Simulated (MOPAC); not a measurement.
# PM6-ORG run of C5H8 (SMILES C=CCC=C)

Aim: the adiabatic ionisation energy of C5H8 at PM6-ORG, from 2 runs. 

The calculation is run with MOPAC 23.2.5.

4 further runs of the same task are left out: 4 set aside as unsound or not needed.

**The experiment to reproduce.**

CRC Handbook of Chemistry and Physics quotes, for the gas at 298.15 K: heat of formation 25.3 kcal/mol.

The runs below are set against these values where they give the same quantity.

### 1 Starting point

C5H8 has 13 atoms, charge 0, and is taken as a singlet. SMILES: `C=CCC=C`. All atoms were displaced at random from a relaxed shape. The run starts from this shape.

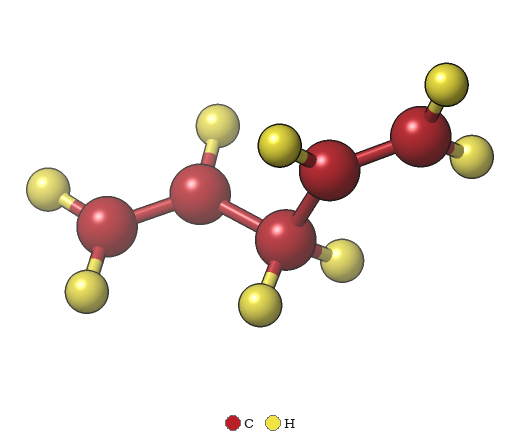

The structure, seen from a chosen angle (carbon red, hydrogen yellow).

### 2 A geometry optimisation at PM6-ORG

Input file input.mop:

```
PM6-ORG CYCLES=300 DISP MULLIK GNORM=0.01 PRECISE AUX(PRECISION=6) THREADS=1
job C5H8

C -0.912729 1 1.590502 1 -1.486312 1
C 0.030094 1 0.874396 1 -0.907789 1
C -0.160906 1 -0.521985 1 -0.382570 1
C 0.050682 1 -0.600036 1 1.107373 1
C 1.022459 1 -1.298645 1 1.700554 1
H -1.919789 1 1.213372 1 -1.624569 1
H -0.705650 1 2.606327 1 -1.815500 1
H 1.013999 1 1.305786 1 -0.745185 1
H -1.154376 1 -0.848750 1 -0.623926 1
H 0.533596 1 -1.180985 1 -0.857650 1
H -0.635008 1 0.032166 1 1.721841 1
H 1.726399 1 -1.902636 1 1.131718 1
H 1.125247 1 -1.305183 1 2.789755 1
```

The run is started by

```
$ mopac input.mop
```

input.out, shortened:

```text
MOPAC v23.2.5
PM6-ORG CALCULATION RESULTS
[...]
 *  GNORM      - EXIT WHEN GRADIENT NORM DROPS BELOW 0.010
[...]
           Empirical Formula: C5 H8  =    13 atoms
      MOLECULAR POINT GROUP   :   C2
[...]
 CYCLE:     1 TIME:   0.008 TIME LEFT:  2.00D  GRAD.:   128.694 HEAT:  25.90109
[...]
 CYCLE:    77 TIME:   0.000 TIME LEFT:  2.00D  GRAD.:     0.006 HEAT:  23.33149
[...]
     SCF FIELD WAS ACHIEVED
[...]
                              SUM =         23.33149 KCAL/MOL = FINAL HEAT OF FORMATION
          TOTAL ENERGY            =       -715.95497 EV
          ELECTRONIC ENERGY       =      -2794.03140 EV
          CORE-CORE REPULSION     =       2078.07643 EV
          COSMO AREA              =        126.35 SQUARE ANGSTROMS
          COSMO VOLUME            =        112.31 CUBIC ANGSTROMS
          GRADIENT NORM           =          0.00555          =       0.00154 PER ATOM
          IONIZATION POTENTIAL    =         10.110685 EV
          HOMO LUMO ENERGIES (EV) =        -10.111  1.518
          NO. OF FILLED LEVELS    =         14
          MOLECULAR WEIGHT        =         68.1182         POINT GROUP:  C2
[...]
                             CARTESIAN COORDINATES
   1    C       -0.882909349     1.615044238    -1.380096734
   2    C        0.073611513     0.816294303    -0.914823746
   3    C       -0.172011764    -0.579483964    -0.420501330
   4    C       -0.004812332    -0.605087653     1.070898063
   5    C        1.015475428    -1.191867349     1.690665984
   6    H       -1.922477336     1.318483699    -1.444564814
   7    H       -0.677167928     2.618957382    -1.726973079
   8    H        1.106994943     1.150930928    -0.866056179
   9    H       -1.185593502    -0.937479050    -0.677861194
  10    H        0.525207613    -1.271484495    -0.927216338
  11    H       -0.784606247    -0.098315465     1.634231326
  12    H        1.810677065    -1.706123763     1.165310451
  13    H        1.112234347    -1.191697558     2.768225349
[...]
              NET ATOMIC CHARGES AND DIPOLE CONTRIBUTIONS
  ATOM NO.   TYPE          CHARGE      No. of ELECS.   s-Pop       p-Pop
    1          C          -0.141239        4.1412     1.02871     3.11252
    2          C          -0.046702        4.0467     1.03830     3.00841
    3          C          -0.100044        4.1000     0.99349     3.10655
    4          C          -0.046701        4.0467     1.03830     3.00840
    5          C          -0.141241        4.1412     1.02871     3.11253
    6          H           0.059997        0.9400     0.94000
    7          H           0.058948        0.9411     0.94105
    8          H           0.058308        0.9417     0.94169
    9          H           0.060711        0.9393     0.93929
   10          H           0.060708        0.9393     0.93929
   11          H           0.058308        0.9417     0.94169
   12          H           0.059997        0.9400     0.94000
[...]
 DIPOLE           X         Y         Z       TOTAL
 POINT-CHG.    -0.034    -0.113    -0.082     0.144
 HYBRID        -0.005    -0.017    -0.013     0.022
 SUM           -0.039    -0.130    -0.095     0.166
[...]
 * JOB ENDED NORMALLY *
[...]
```

Run time: 0.31 s. Hardware: 1 thread of Arm Neoverse N1, shared host.

Steps, from the record of the run:

```tsv
step	energy from the first frame kept (eV)	largest force (eV/Å)
0	0.0000	3.7439
4	-0.0990	0.8745
8	-0.1066	0.3657
12	-0.1091	0.0580
16	-0.1094	0.0287
20	-0.1095	0.0198
24	-0.1096	0.0214
28	-0.1098	0.0236
32	-0.1106	0.0373
36	-0.1110	0.0186
40	-0.1112	0.0064
44	-0.1112	0.0033
48	-0.1112	0.0029
52	-0.1112	0.0063
56	-0.1113	0.0127
60	-0.1114	0.0071
64	-0.1114	0.0013
68	-0.1114	0.0003
72	-0.1114	0.0004
76	-0.1114	0.0001
```

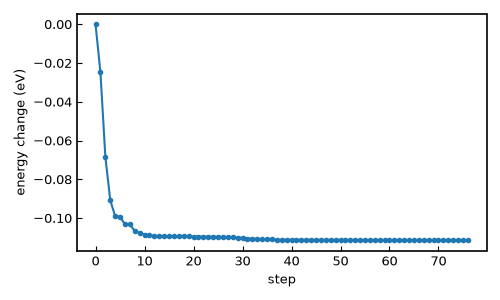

Energy along the run.

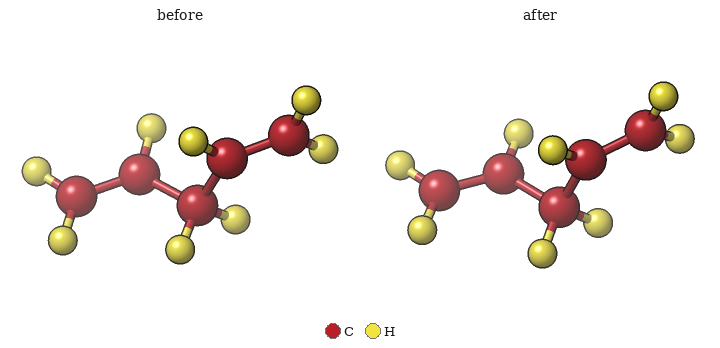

Before and after, at one scale.

After the run. Bond lengths: C1–C2 1.330 Å, C2–C3 1.501 Å, C3–C4 1.501 Å, C4–C5 1.330 Å, C1–H6 1.083 Å, C1–H7 1.082 Å, C2–H8 1.087 Å, C3–H9 1.105 Å, C3–H10 1.105 Å, C4–H11 1.087 Å, C5–H12 1.083 Å, C5–H13 1.082 Å. Some angles: C1–C2–C3 123.8°, C2–C3–C4 109.0°, C3–C4–C5 123.8°, C1–C2–H8 121.0°, C3–C2–H8 115.3°, C2–C1–H6 123.1°, C2–C1–H7 122.2°, C2–C3–H9 112.0°, C2–C3–H10 109.1°, C4–C3–H9 109.1°.

### 3 The doublet cation: a geometry optimisation at PM6-ORG

Input file job.mop:

```
pm6-org charge=1 cycles=300 uhf doublet disp gnorm=0.05 aux(precision=6) threads=1
PM6-ORG optimise

C -0.882909 1 1.615044 1 -1.380097 1
C 0.073612 1 0.816294 1 -0.914824 1
C -0.172012 1 -0.579484 1 -0.420501 1
C -0.004812 1 -0.605088 1 1.070898 1
C 1.015475 1 -1.191867 1 1.690666 1
H -1.922477 1 1.318484 1 -1.444565 1
H -0.677168 1 2.618957 1 -1.726973 1
H 1.106995 1 1.150931 1 -0.866056 1
H -1.185594 1 -0.937479 1 -0.677861 1
H 0.525208 1 -1.271484 1 -0.927216 1
H -0.784606 1 -0.098315 1 1.634231 1
H 1.810677 1 -1.706124 1 1.165310 1
H 1.112234 1 -1.191698 1 2.768225 1
```

The run is started by

```
$ mopac job.mop
```

job.out:

```text
MOPAC v23.2.5
PM6-ORG CALCULATION RESULTS

 *  PM6-ORG    - The PM6-ORG Hamiltonian to be used
 *  DOUBLET    - SPIN STATE DEFINED AS A DOUBLET
 *  UHF        - UNRESTRICTED HARTREE-FOCK CALCULATION
 *
 *
 *
 *                 CHARGE ON SYSTEM = +1
 *
 *
 *
 *  THREADS=1  - MULTI-THREADING NOT USED
 *  CYCLES=    - DO A MAXIMUM OF 300 STEPS
 *  GNORM      - EXIT WHEN GRADIENT NORM DROPS BELOW 0.050
 *  AUX        - OUTPUT AUXILIARY INFORMATION
 *  DISP       - PRINT DISPERSION AND HYDROGEN BOND ENERGIES
pm6-org charge=1 cycles=300 uhf doublet disp gnorm=0.05 aux(precision=6) threads=1
 PM6-ORG optimise

   ATOM   CHEMICAL          X               Y               Z
  NUMBER   SYMBOL      (ANGSTROMS)     (ANGSTROMS)     (ANGSTROMS)

     1       C         -0.88290900  *   1.61504400  *  -1.38009700  *
     2       C          0.07361200  *   0.81629400  *  -0.91482400  *
     3       C         -0.17201200  *  -0.57948400  *  -0.42050100  *
     4       C         -0.00481200  *  -0.60508800  *   1.07089800  *
     5       C          1.01547500  *  -1.19186700  *   1.69066600  *
     6       H         -1.92247700  *   1.31848400  *  -1.44456500  *
     7       H         -0.67716800  *   2.61895700  *  -1.72697300  *
     8       H          1.10699500  *   1.15093100  *  -0.86605600  *
     9       H         -1.18559400  *  -0.93747900  *  -0.67786100  *
    10       H          0.52520800  *  -1.27148400  *  -0.92721600  *
    11       H         -0.78460600  *  -0.09831500  *   1.63423100  *
    12       H          1.81067700  *  -1.70612400  *   1.16531000  *
    13       H          1.11223400  *  -1.19169800  *   2.76822500  *

          CARTESIAN COORDINATES

    NO.       ATOM           X           Y           Z

     1         C         -0.8829      1.6150     -1.3801
     2         C          0.0736      0.8163     -0.9148
     3         C         -0.1720     -0.5795     -0.4205
     4         C         -0.0048     -0.6051      1.0709
     5         C          1.0155     -1.1919      1.6907
     6         H         -1.9225      1.3185     -1.4446
     7         H         -0.6772      2.6190     -1.7270
     8         H          1.1070      1.1509     -0.8661
     9         H         -1.1856     -0.9375     -0.6779
    10         H          0.5252     -1.2715     -0.9272
    11         H         -0.7846     -0.0983      1.6342
    12         H          1.8107     -1.7061      1.1653
    13         H          1.1122     -1.1917      2.7682

           Empirical Formula: C5 H8  =    13 atoms

      MOLECULAR POINT GROUP   :   C2

 DOUBLET STATE CALCULATION

          UHF CALCULATION, NO. OF ALPHA ELECTRONS =   14
                           NO. OF BETA  ELECTRONS =   13

          Geometry optimization using EF

          DIAGONAL MATRIX USED AS START HESSIAN

 CYCLE:     1 TIME:   0.016 TIME LEFT:  2.00D  GRAD.:   153.628 HEAT:  249.6144
 CYCLE:     2 TIME:   0.008 TIME LEFT:  2.00D  GRAD.:   123.551 HEAT:  247.6738
 CYCLE:     3 TIME:   0.008 TIME LEFT:  2.00D  GRAD.:    63.910 HEAT:  244.7029
 CYCLE:     4 TIME:   0.008 TIME LEFT:  2.00D  GRAD.:    69.514 HEAT:  243.0383
 CYCLE:     5 TIME:   0.016 TIME LEFT:  2.00D  GRAD.:    31.249 HEAT:  241.5461
 CYCLE:     6 TIME:   0.008 TIME LEFT:  2.00D  GRAD.:    33.208 HEAT:  241.2733
 CYCLE:     7 TIME:   0.000 TIME LEFT:  2.00D  GRAD.:    25.010 HEAT:  241.1397
 CYCLE:     8 TIME:   0.008 TIME LEFT:  2.00D  GRAD.:    17.568 HEAT:  240.9635
 CYCLE:     9 TIME:   0.000 TIME LEFT:  2.00D  GRAD.:    16.477 HEAT:  240.9358
 CYCLE:    10 TIME:   0.008 TIME LEFT:  2.00D  GRAD.:    19.332 HEAT:  240.8927
 CYCLE:    11 TIME:   0.000 TIME LEFT:  2.00D  GRAD.:     6.472 HEAT:  240.7952
 CYCLE:    12 TIME:   0.008 TIME LEFT:  2.00D  GRAD.:     6.324 HEAT:  240.7424
 CYCLE:    13 TIME:   0.000 TIME LEFT:  2.00D  GRAD.:     7.794 HEAT:  240.6495
 CYCLE:    14 TIME:   0.008 TIME LEFT:  2.00D  GRAD.:     8.289 HEAT:  240.5214
 CYCLE:    15 TIME:   0.008 TIME LEFT:  2.00D  GRAD.:     7.920 HEAT:  240.3250
 CYCLE:    16 TIME:   0.000 TIME LEFT:  2.00D  GRAD.:     9.666 HEAT:  240.0551
 CYCLE:    17 TIME:   0.008 TIME LEFT:  2.00D  GRAD.:    12.945 HEAT:  239.7502
 CYCLE:    18 TIME:   0.008 TIME LEFT:  2.00D  GRAD.:    12.274 HEAT:  239.5646
 CYCLE:    19 TIME:   0.000 TIME LEFT:  2.00D  GRAD.:    13.247 HEAT:  239.3487
 CYCLE:    20 TIME:   0.008 TIME LEFT:  2.00D  GRAD.:    12.747 HEAT:  239.1778
 CYCLE:    21 TIME:   0.008 TIME LEFT:  2.00D  GRAD.:     9.655 HEAT:  239.0316
 CYCLE:    22 TIME:   0.000 TIME LEFT:  2.00D  GRAD.:     9.570 HEAT:  238.7892
 CYCLE:    23 TIME:   0.008 TIME LEFT:  2.00D  GRAD.:     9.336 HEAT:  238.6054
 CYCLE:    24 TIME:   0.000 TIME LEFT:  2.00D  GRAD.:    12.692 HEAT:  238.2902
 CYCLE:    25 TIME:   0.008 TIME LEFT:  2.00D  GRAD.:    21.832 HEAT:  238.1058
 CYCLE:    26 TIME:   0.000 TIME LEFT:  2.00D  GRAD.:    11.576 HEAT:  237.8064
 CYCLE:    27 TIME:   0.008 TIME LEFT:  2.00D  GRAD.:     8.508 HEAT:  237.5265
 CYCLE:    28 TIME:   0.000 TIME LEFT:  2.00D  GRAD.:     9.980 HEAT:  237.1603
 CYCLE:    29 TIME:   0.008 TIME LEFT:  2.00D  GRAD.:     7.999 HEAT:  236.9586
 CYCLE:    30 TIME:   0.008 TIME LEFT:  2.00D  GRAD.:     8.462 HEAT:  236.7479
 CYCLE:    31 TIME:   0.000 TIME LEFT:  2.00D  GRAD.:    11.903 HEAT:  236.6055
 CYCLE:    32 TIME:   0.008 TIME LEFT:  2.00D  GRAD.:    13.832 HEAT:  236.4605
 CYCLE:    33 TIME:   0.000 TIME LEFT:  2.00D  GRAD.:    10.811 HEAT:  236.2155
 CYCLE:    34 TIME:   0.008 TIME LEFT:  2.00D  GRAD.:     9.397 HEAT:  236.0005
 CYCLE:    35 TIME:   0.008 TIME LEFT:  2.00D  GRAD.:    12.886 HEAT:  235.8787
 CYCLE:    36 TIME:   0.000 TIME LEFT:  2.00D  GRAD.:     7.312 HEAT:  235.7530
 CYCLE:    37 TIME:   0.000 TIME LEFT:  2.00D  GRAD.:     5.862 HEAT:  235.6214
 CYCLE:    38 TIME:   0.008 TIME LEFT:  2.00D  GRAD.:     3.890 HEAT:  235.5741
 CYCLE:    39 TIME:   0.000 TIME LEFT:  2.00D  GRAD.:     2.469 HEAT:  235.5552
 CYCLE:    40 TIME:   0.008 TIME LEFT:  2.00D  GRAD.:     1.857 HEAT:  235.5485
 CYCLE:    41 TIME:   0.008 TIME LEFT:  2.00D  GRAD.:     1.853 HEAT:  235.5421
 CYCLE:    42 TIME:   0.000 TIME LEFT:  2.00D  GRAD.:     1.759 HEAT:  235.5333
 CYCLE:    43 TIME:   0.000 TIME LEFT:  2.00D  GRAD.:     1.817 HEAT:  235.5287
 CYCLE:    44 TIME:   0.008 TIME LEFT:  2.00D  GRAD.:     2.235 HEAT:  235.5251
 CYCLE:    45 TIME:   0.000 TIME LEFT:  2.00D  GRAD.:     1.087 HEAT:  235.5214
 CYCLE:    46 TIME:   0.008 TIME LEFT:  2.00D  GRAD.:     0.578 HEAT:  235.5202
 CYCLE:    47 TIME:   0.000 TIME LEFT:  2.00D  GRAD.:     0.482 HEAT:  235.5194
 CYCLE:    48 TIME:   0.008 TIME LEFT:  2.00D  GRAD.:     0.353 HEAT:  235.5191
 CYCLE:    49 TIME:   0.000 TIME LEFT:  2.00D  GRAD.:     0.222 HEAT:  235.5190
 CYCLE:    50 TIME:   0.008 TIME LEFT:  2.00D  GRAD.:     0.349 HEAT:  235.5190
 CYCLE:    51 TIME:   0.000 TIME LEFT:  2.00D  GRAD.:     0.189 HEAT:  235.5190
 CYCLE:    52 TIME:   0.000 TIME LEFT:  2.00D  GRAD.:     0.138 HEAT:  235.5190
 CYCLE:    53 TIME:   0.008 TIME LEFT:  2.00D  GRAD.:     0.194 HEAT:  235.5190
 CYCLE:    54 TIME:   0.000 TIME LEFT:  2.00D  GRAD.:     0.131 HEAT:  235.5189
 CYCLE:    55 TIME:   0.000 TIME LEFT:  2.00D  GRAD.:     0.164 HEAT:  235.5189
 CYCLE:    56 TIME:   0.008 TIME LEFT:  2.00D  GRAD.:     0.116 HEAT:  235.5188
 CYCLE:    57 TIME:   0.000 TIME LEFT:  2.00D  GRAD.:     0.101 HEAT:  235.5188
 CYCLE:    58 TIME:   0.008 TIME LEFT:  2.00D  GRAD.:     0.082 HEAT:  235.5188
 CYCLE:    59 TIME:   0.000 TIME LEFT:  2.00D  GRAD.:     0.051 HEAT:  235.5188
 CYCLE:    60 TIME:   0.000 TIME LEFT:  2.00D  GRAD.:     0.043 HEAT:  235.5188

     GRADIENT =  0.04324 IS LESS THAN CUTOFF =  0.05000

 -------------------------------------------------------------------------------
 pm6-org charge=1 cycles=300 uhf doublet disp gnorm=0.05 aux(precision=6) threads=1
 PM6-ORG optimise

     GEOMETRY OPTIMISED USING EIGENVECTOR FOLLOWING (EF).
     SCF FIELD WAS ACHIEVED

                              PM6-ORG CALCULATION

          FINAL HEAT OF FORMATION =        235.51880 KCAL/MOL =     985.41067 KJ/MOL

          TOTAL ENERGY            =     -16297.60804 KCAL/MOL = ELECTRONIC ENERGY + CORE-CORE REPULSION
          ENERGY OF ATOMS         =      16546.95682 KCAL/MOL
                              SUM =        249.34879 KCAL/MOL
          DISPERSION ENERGY       =        -18.75941 KCAL/MOL
          H - H CORRECTION ENERGY =          4.92942 KCAL/MOL
                              SUM =        235.51880 KCAL/MOL = FINAL HEAT OF FORMATION

          TOTAL ENERGY            =       -706.73117 EV
          ELECTRONIC ENERGY       =      -2829.97398 EV
          CORE-CORE REPULSION     =       2123.24281 EV
          COSMO AREA              =        124.74 SQUARE ANGSTROMS
          COSMO VOLUME            =        112.84 CUBIC ANGSTROMS

          GRADIENT NORM           =          0.04324          =       0.01199 PER ATOM
          IONIZATION POTENTIAL    =         15.896798 EV
          ALPHA SOMO LUMO (EV)    =        -15.897 -5.673
          BETA  SOMO LUMO (EV)    =        -16.101 -8.092
          NO. OF ALPHA ELECTRONS  =         14
          NO. OF BETA  ELECTRONS  =         13
          MOLECULAR WEIGHT        =         68.1182         POINT GROUP:  C2

          MOLECULAR DIMENSIONS (Angstroms)

            Atom       Atom       Distance
            H    13    H     7     5.36421
            H     9    H    12     3.10157
            H     6    H    10     3.08597

          SCF CALCULATIONS        =         66

          WALL-CLOCK TIME         =      0.289 SECONDS
          COMPUTATION TIME        =      0.287 SECONDS

   ATOM   CHEMICAL          X               Y               Z
  NUMBER   SYMBOL      (ANGSTROMS)     (ANGSTROMS)     (ANGSTROMS)

     1       C         -0.71902674  *   1.60869488  *  -0.95087174  *
     2       C          0.17808844  *   0.56677150  *  -0.85846303  *
     3       C         -0.25592150  *  -0.85148365  *  -0.62264785  *
     4       C         -0.17743694  *  -0.58107573  *   0.85243215  *
     5       C          0.98251882  *  -0.75770723  *   1.57558254  *
     6       H         -1.77663692  *   1.50564752  *  -0.70642786  *
     7       H         -0.40153972  *   2.59064431  *  -1.30784983  *
     8       H          1.24798170  *   0.73978147  *  -1.01648166  *
     9       H         -1.26645003  *  -1.12314661  *  -0.98066877  *
    10       H          0.44113154  *  -1.61154920  *  -1.02203843  *
    11       H         -1.10589907  *  -0.28867983  *   1.35451587  *
    12       H          1.94956388  *  -0.94913141  *   1.10965733  *
    13       H          0.97006671  *  -0.73968687  *   2.66737185  *

                             CARTESIAN COORDINATES

   1    C       -0.719026742     1.608694876    -0.950871738
   2    C        0.178088445     0.566771496    -0.858463028
   3    C       -0.255921504    -0.851483654    -0.622647852
   4    C       -0.177436938    -0.581075730     0.852432146
   5    C        0.982518820    -0.757707233     1.575582541
   6    H       -1.776636921     1.505647522    -0.706427863
   7    H       -0.401539719     2.590644311    -1.307849830
   8    H        1.247981701     0.739781472    -1.016481660
   9    H       -1.266450030    -1.123146607    -0.980668773
  10    H        0.441131536    -1.611549200    -1.022038427
  11    H       -1.105899072    -0.288679832     1.354515867
  12    H        1.949563875    -0.949131412     1.109657334
  13    H        0.970066708    -0.739686875     2.667371847

           Empirical Formula: C5 H8  =    13 atoms

      MOLECULAR POINT GROUP   :   C2

          ALPHA EIGENVALUES
 -32.23513 -29.92076 -28.46803 -25.88736 -24.74407 -23.12203 -22.57429 -21.13902
 -20.93478 -19.23155 -18.94235 -18.28756 -17.38352 -15.89680  -5.67318  -4.75250
  -2.06874  -2.00858  -1.31682  -1.16230  -0.04688   0.17075   0.42522   0.43280
   0.74196   0.95692   1.21202   1.27598

           BETA EIGENVALUES
 -32.12125 -29.66846 -28.27404 -25.82200 -24.65870 -22.91161 -22.41276 -20.92516
 -20.68883 -19.05920 -18.79463 -18.24106 -16.10132  -8.09231  -4.34973  -3.79676
  -2.01982  -2.01128  -1.19695  -1.07089  -0.03627   0.21689   0.56263   0.59987
   0.77471   0.99888   1.35447   1.38976

              NET ATOMIC CHARGES AND DIPOLE CONTRIBUTIONS

  ATOM NO.   TYPE          CHARGE      No. of ELECS.   s-Pop       p-Pop
    1          C           0.090421        3.9096     1.07769     2.83189
    2          C           0.012885        3.9871     1.07561     2.91150
    3          C          -0.081460        4.0815     1.00991     3.07155
    4          C           0.014475        3.9855     1.07590     2.90962
    5          C           0.090353        3.9096     1.07782     2.83182
    6          H           0.096283        0.9037     0.90372
    7          H           0.108849        0.8912     0.89115
    8          H           0.111530        0.8885     0.88847
    9          H           0.119844        0.8802     0.88016
   10          H           0.119915        0.8801     0.88009
   11          H           0.111591        0.8884     0.88841
   12          H           0.096350        0.9036     0.90365
   13          H           0.108963        0.8910     0.89104
 DIPOLE           X         Y         Z       TOTAL
 POINT-CHG.     0.181     0.593     0.444     0.763
 HYBRID         0.059     0.197     0.144     0.251
 SUM            0.240     0.789     0.588     1.013

          ATOMIC ORBITAL ELECTRON POPULATIONS

     Atom    s        px        py        pz
    1  C   1.07769   1.03745   1.01763   0.77681
    2  C   1.07561   1.07145   0.99683   0.84323
    3  C   1.00991   1.14262   0.98420   0.94473
    4  C   1.07590   1.04707   0.91739   0.94517
    5  C   1.07782   1.01519   0.74051   1.07613
    6  H   0.90372
    7  H   0.89115
    8  H   0.88847
    9  H   0.88016
   10  H   0.88009
   11  H   0.88841
   12  H   0.90365
   13  H   0.89104

                    (SZ)    =    0.500000
                    (S**2)  =    0.875652

          ATOMIC ORBITAL SPIN POPULATIONS

    Atom   Total    s     px     py     pz
         Atomic
    1  C  0.5626  0.019  0.050  0.076  0.417
    2  C -0.0529  0.001 -0.015 -0.016 -0.023
    3  C  0.0798  0.004  0.006  0.024  0.046
    4  C -0.0517  0.001 -0.015 -0.085  0.048
    5  C  0.5638  0.019  0.041  0.476  0.028
    6  H -0.0250 -0.025
    7  H -0.0232 -0.023
    8  H  0.0060  0.006
    9  H -0.0085 -0.009
   10  H -0.0086 -0.009
   11  H  0.0060  0.006
   12  H -0.0250 -0.025
   13  H -0.0232 -0.023

 *                    *
 * JOB ENDED NORMALLY *
 *                    *

 TOTAL JOB TIME:             0.29 SECONDS

 == MOPAC DONE ==
```

It took 0.33 s on 1 thread of Arm Neoverse N1, shared host.

Step by step:

```tsv
step	energy from the first frame kept (eV)	largest force (eV/Å)
0	0.0000	3.7129
3	-0.2852	1.9448
6	-0.3675	0.6451
9	-0.3782	0.5588
12	-0.3888	0.1692
15	-0.4145	0.2017
18	-0.4452	0.3649
21	-0.4694	0.1633
24	-0.4991	0.4271
27	-0.5401	0.2136
30	-0.5641	0.2628
33	-0.5904	0.2262
36	-0.6068	0.1395
39	-0.6100	0.0342
42	-0.6108	0.0392
45	-0.6112	0.0116
48	-0.6112	0.0041
51	-0.6112	0.0029
54	-0.6112	0.0036
57	-0.6112	0.0017
59	-0.6112	0.0010
```

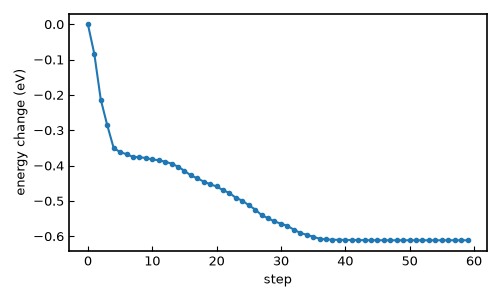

Energy along the run.

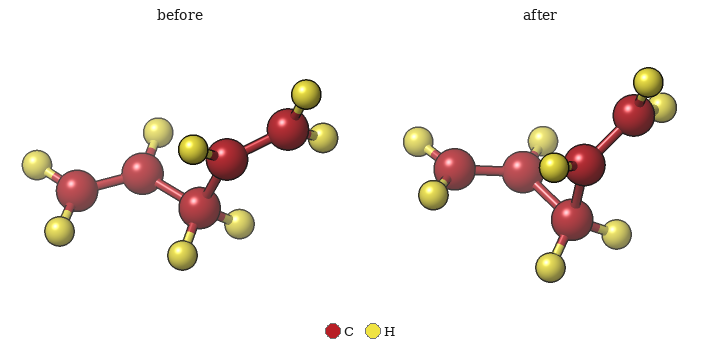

Before and after, at one scale.

After the run. Bond lengths: C1–C2 1.378 Å, C2–C3 1.502 Å, C3–C4 1.502 Å, C4–C5 1.378 Å, C1–H6 1.090 Å, C1–H7 1.092 Å, C2–H8 1.095 Å, C3–H9 1.106 Å, C3–H10 1.106 Å, C4–H11 1.095 Å, C5–H12 1.090 Å, C5–H13 1.092 Å. Some angles: C1–C2–C3 122.4°, C2–C3–C4 88.2°, C3–C4–C5 122.4°, C1–C2–H8 120.5°, C3–C2–H8 117.0°, C2–C1–H6 123.0°, C2–C1–H7 120.8°, C2–C3–H9 116.4°, C2–C3–H10 114.2°, C4–C3–H9 114.2°.

(Continued in part 2 of 2.)
